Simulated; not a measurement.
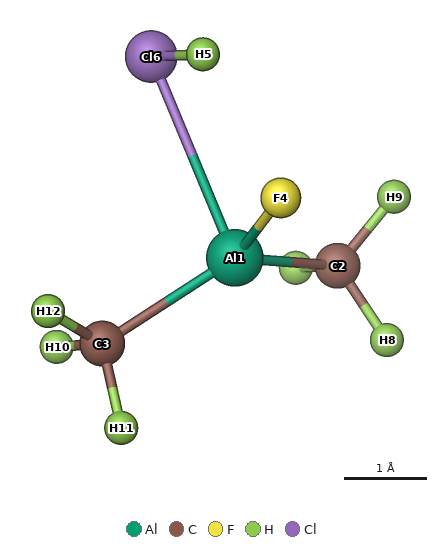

Fig. 1: The input geometry (ball-and-stick view, seen at a tilt; atoms are numbered from 1 in the order of the input). Sticks mark near contacts.

Run report: C₂H₇AlClF, single-point calculation

- system: C₂H₇AlClF
- method: RKS PBE0-D4/def2-TZVPP

The geometry is the reactant side of a reaction. The reaction was set up to form Al1–Cl6 and C2–H5 and to break Al1–C2 and H5–Cl6 (atoms counted from 1 in the order of the input); sticks are drawn by distance alone. The geometry comes from this level: PBE0-D4/def2-TZVP.

**Output**
```
Functional definition: PBE0
  name "PBE0"
  cite "Adamo & Barone, J. Chem. Phys. 110, 6158 (1999) doi:10.1063/1.478522"
  cite "Perdew, Burke & Ernzerhof, Phys. Rev. Lett. 77, 3865 (1996) doi:10.1103/PhysRevLett.77.3865"
  parent pbe
  parameter a = 0.25
  parameter kappa = 0.804
  parameter beta = 0.06672455060314922
  exchange = (1 - a)*pbe_x(kappa = kappa, mu = beta*pi^2/3) + a*exact_x
  correlation = pbe_c(beta = beta)
1554 factors; their error is unknown
mean field evaluation 1: about -24005.2044 eV, gradient 7.8e1 eV
mean field evaluation 2: about -23999.8406 eV, gradient 9.1e1 eV
mean field evaluation 4: about -24017.7570 eV, gradient 4.8e0 eV
mean field evaluation 8: about -24017.7941 eV, gradient 2.7e-2 eV
mean field evaluation 16: about -24017.8387 eV, gradient 7.6e-5 eV
mean field -24017.83871212 eV, -882.6392927945 hartree, gradient 7.6e-5 eV, S^2 0.000000; 0 other end points of the search recorded, 0 dependent functions left out
reference -24017.83874796 eV, -882.6392941117 hartree; 29, 29 occupied and 246, 246 virtual orbitals, 1554 factors
Total energy: -24018.03506642 eV, -882.6465086822 hartree
```

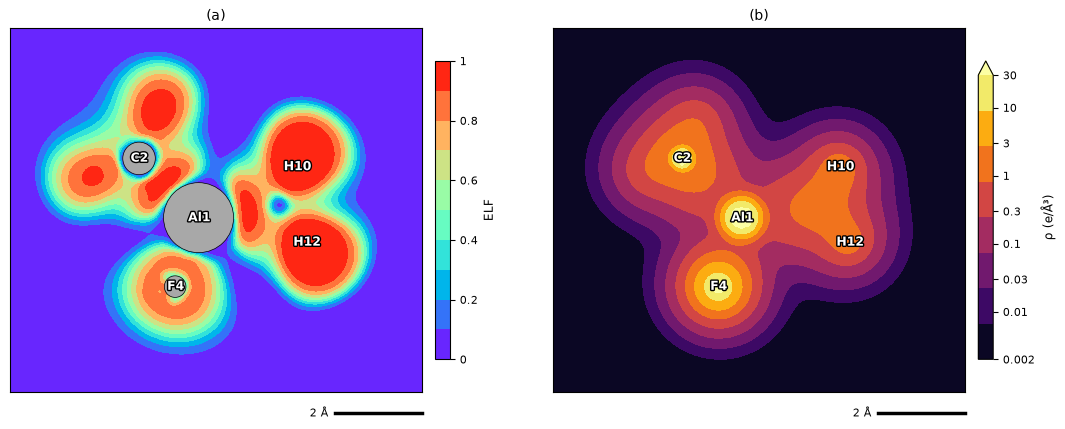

Fig. 2: (a) electron localisation function; (b) electron density on the plane of atoms C2, Al1 and F4. Grey discs, where drawn, cover atomic cores.

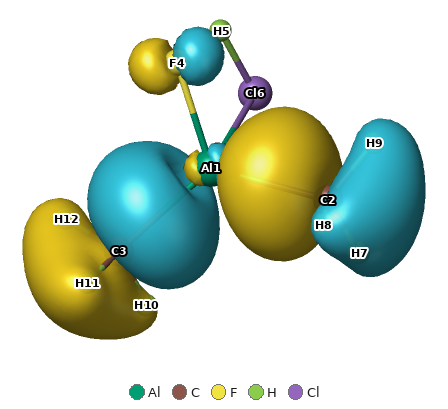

Fig. 3: One frontier orbital at ±0.1 Å⁻³ᐟ² (yellow and cyan are the two phases), seen at a tilt. The HOMO, at −7.65 eV. By Hirshfeld shares it lies mainly on C2 (30 %), C3 (30 %) and Al1 (20 %).

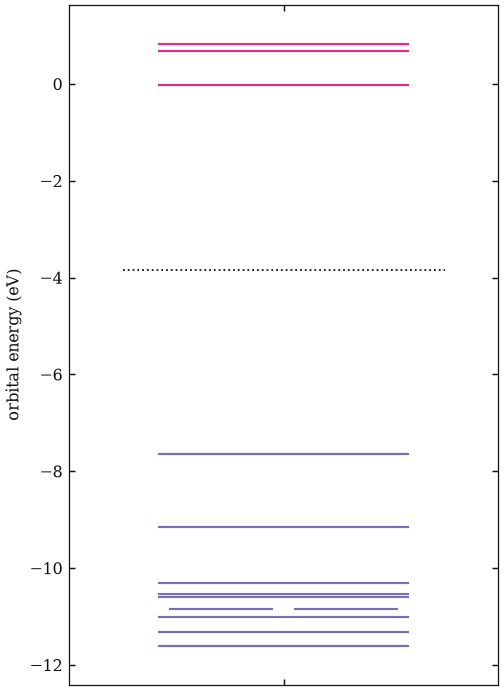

Fig. 4: Orbital energies near the frontier; the dotted line parts filled from empty levels, and levels within 0.02 eV of each other stand side by side. Highest filled −7.65 eV, lowest empty −0.01 eV, 7.64 eV apart.

This output came from the following input.

**Input file**
```yaml
crystal:
  periodic: [false, false, false]
  atoms:
    - {symbol: Al, position_ang: [-0.228169, -0.242689, 0.237660]}
    - {symbol: C, position_ang: [1.492651, 0.017081, 1.105470]}
    - {symbol: C, position_ang: [-0.498292, -0.771058, -1.614282]}
    - {symbol: F, position_ang: [-1.554909, -0.427878, 1.262155]}
    - {symbol: H, position_ang: [-1.955359, 1.616793, 0.960436]}
    - {symbol: Cl, position_ang: [-1.163704, 2.287396, 0.189358]}
    - {symbol: H, position_ang: [2.182686, 0.582205, 0.471615]}
    - {symbol: H, position_ang: [1.971955, -0.945033, 1.316767]}
    - {symbol: H, position_ang: [1.397991, 0.547120, 2.056724]}
    - {symbol: H, position_ang: [0.159800, -0.218244, -2.291550]}
    - {symbol: H, position_ang: [-0.275412, -1.834581, -1.753456]}
    - {symbol: H, position_ang: [-1.529137, -0.611112, -1.940995]}
basis:
  gaussian: {orbitals: def2-TZVPP}
hamiltonian: {xc: pbe0, dispersion: d4}
output: {orbitals: {seedname: orbitals}}
```

Command:
```bash
dft run in.yaml --threads 8 --pin off --events-out ev --progress --plain --max-ram 19148MiB
```

**Summary**

```json
{"quantity": "outcome", "value": "converged"}
{"quantity": "total energy", "value": "−24018.0351 eV"}
{"quantity": "mean-field energy", "value": "−24017.8387 eV"}
{"quantity": "dispersion energy", "value": "−0.1963 eV"}
{"quantity": "SCF solution under orbital rotations", "value": "stable"}
{"quantity": "HOMO", "value": "−7.65 eV"}
{"quantity": "LUMO", "value": "−0.01 eV"}
{"quantity": "hardware", "value": "8 threads of Arm Neoverse V2, 23 GiB of memory available, shared host"}
{"quantity": "wall time", "value": "1.8 s (CPU time 12 s)"}
{"quantity": "peak memory", "value": "0.77 GiB"}
```
